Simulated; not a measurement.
# Lattice thermal conductivity of CaO from first principles

Lime (CaO) in the cubic space group Fm3̄m, a = 4.707 Å. LDA force constants from the program, at the computed lattice constants; third-order terms from a 3 × 3 × 3 supercell, between atoms up to 4.2 Å apart, 23 × 23 × 23 phonon wavevectors.

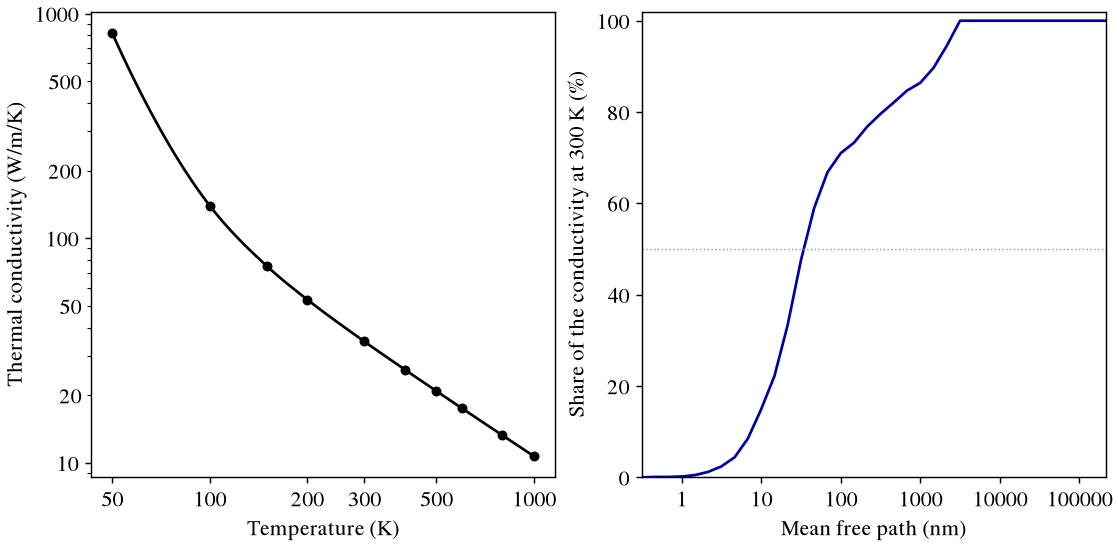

At 300 K the lattice conducts 35 W/m/K. From 300 K up the conductivity falls as T to the power −0.98, close to the 1/T that scattering between three phonons gives. Half of the heat at 300 K is carried by phonons with mean free paths under 34 nm. A film or grain of 30 nm would therefore conduct clearly worse than the bulk. Steps at the longest paths come from the finite mesh of wavevectors. Three-phonon scattering and scattering by natural isotopes are included in the relaxation-time approximation, which counts normal processes as resistive and so tends to lie low. Four-phonon processes, which would lower the values, aren't included, nor are surfaces and defects, which limit real samples at low temperature.

The run (finite-displacement phonons and thermal conductivity, LDA, CaO, 2 atoms in the unit cell, k-mesh 12×12×12, cutoff 420 eV, q-mesh 6×6×6, third-order supercell 3×3×3, dense mesh 23×23×23) took 2.7 min on 1 × NVIDIA GB200 with 18 threads of Arm Neoverse V2, shared host.
